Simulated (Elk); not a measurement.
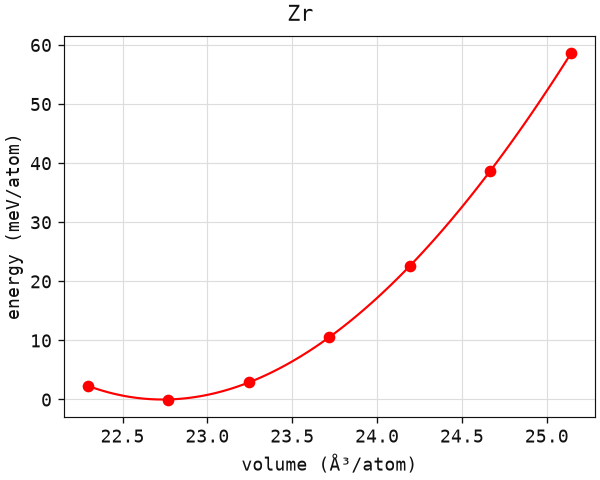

Method: all-electron LAPW DFT, no spin polarisation; energies at scaled volumes of the given cell, shape and fractions fixed, counted from the fit's minimum, third-order Birch-Murnaghan fit (Elk 11.2.3 (patched build)). Level: PBE.

```
         setting             value
          k mesh          10×10×10
     occupations       Fermi–Dirac
  smearing width           0.05 eV
      potentials  APW+lo converged
program settings         rgkmax 10
```

Starting cell:
```yaml
crystal:
  lattice:
    - [-1.81000, 1.81000, 1.81000]
    - [1.81000, -1.81000, 1.81000]
    - [1.81000, 1.81000, -1.81000]
  atoms:
    - { symbol: Zr, position: [0.00000, 0.00000, 0.00000] }
```

Energy against volume for Zr, space group Im-3m (No. 229).

A third-order Birch–Murnaghan fit gives V0 = 22.74 Å³/atom, B0 = 84.4 GPa. The energy is 2.33 meV/atom at volume 22.30 Å³/atom and 58.56 meV/atom at 25.14 Å³/atom; the lowest computed point is at volume 22.77 Å³/atom (−0.02 meV/atom), in a single well.

Cost: the PBE single point behind this took 97 s (wall time) on 4 threads of Intel Xeon Platinum 8259CL (Skylake/Cascade Lake). Command: `OMP_NUM_THREADS=4 elk`. The host was shared, so the time is rough.
